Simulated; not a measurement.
The crystal is MgF2 (Sellaite).

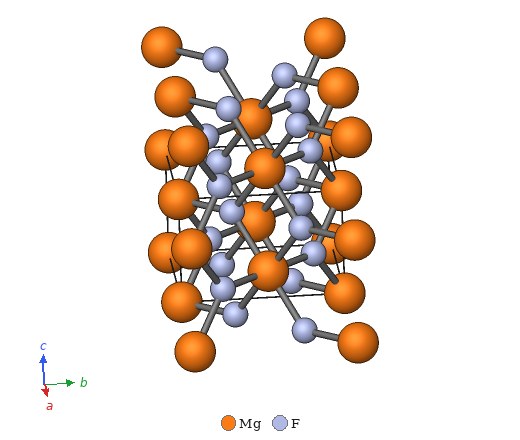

The structure (magnesium orange, fluorine light blue). 2×1×2 cells are drawn. Some periodic images of atoms are drawn too.

```xyz
6
Lattice="4.6250 0.0000 0.0000 0.0000 4.6250 0.0000 0.0000 0.0000 3.0520" Properties=species:S:1:pos:R:3 pbc="T T T"
Mg    0.0000    0.0000    0.0000
Mg    2.3125    2.3125    1.5260
F     1.4014    1.4014    0.0000
F     0.9111    3.7139    1.5260
F     3.2236    3.2236    0.0000
F     3.7139    0.9111    1.5260
```

The cell and positions come from the Crystallography Open Database and are kept as given unless a step says otherwise. PAW set soft_2, made with PBE.

Gaps computed with an electronic-structure code without a self-energy: LDA 6.79 eV, PBE 7.13 eV, r2SCAN 8.05 eV, HSE06 9.45 eV, PBE0 10.21 eV and DDH-PBE0 13.31 eV.

Question: What gap should G0W0 on PBE give (4×4×6 mesh, 419 empty bands, screening to 200 eV, default PAW files)?

About 11.44 eV: on its mesh the run moves the gap from 7.13 eV by +4.30 eV. Among the scalar-relativistic levels given, PBE0 is nearest (−1.23 eV). Bands and cutoff are finite, so the gap is not at the basis limit. The miss can reach some tenths of an eV and take either sign; the mesh is an error of its own.

Wall times in the study that this comes from, which may hold more runs than are used here (MgF2, 6 atoms), all on 1 × NVIDIA H100 80GB HBM3 (shared by up to 6 runs) with 3 threads of AMD EPYC 7R13 (Zen 3), shared host:

| run | level | k-mesh | cutoff | empty bands | screening cutoff | frequencies | wall time |
| --- | --- | --- | --- | --- | --- | --- | --- |
| SCF and bands | PBE | 6×6×8 | 420 eV | – | – | – | 16 s |
| G0W0 | PBE | 4×4×6 | 420 eV | 419 | 200 eV | contour deformation | 42 s |
| SCF and bands | HSE06 | 4×4×6 | 420 eV | – | – | – | 31 s |
| SCF and bands | r2SCAN | 6×6×8 | 500 eV | – | – | – | 14 s |
| SCF and bands | PBE0 | 4×4×6 | 420 eV | – | – | – | 45 s |
| SCF and bands | LDA | 6×6×8 | 420 eV | – | – | – | 11 s |
| SCF and bands | dielectric-dependent PBE0 | 4×4×6 | 420 eV | – | – | – | 58 s |

[Paths, hosts, dates, memory and timing lines, banners, echoed tables and standing remarks are left out of the program output.]

[Logs are printed without paths, hosts, clocks, repeated set-up lines and the standing remarks that a program may print on its own settings, such as how far it seeks lower states.]

[Runs of the session that timed out or met a known fault of the program may be left out.]

[Cells called generated may have been cut or substituted from an entry of the Crystallography Open Database or the Materials Project.]

[Hosts, paths, dates, database ids (printed as entryN), source tags and the programs' standing remarks are cut or masked in the printed files.]
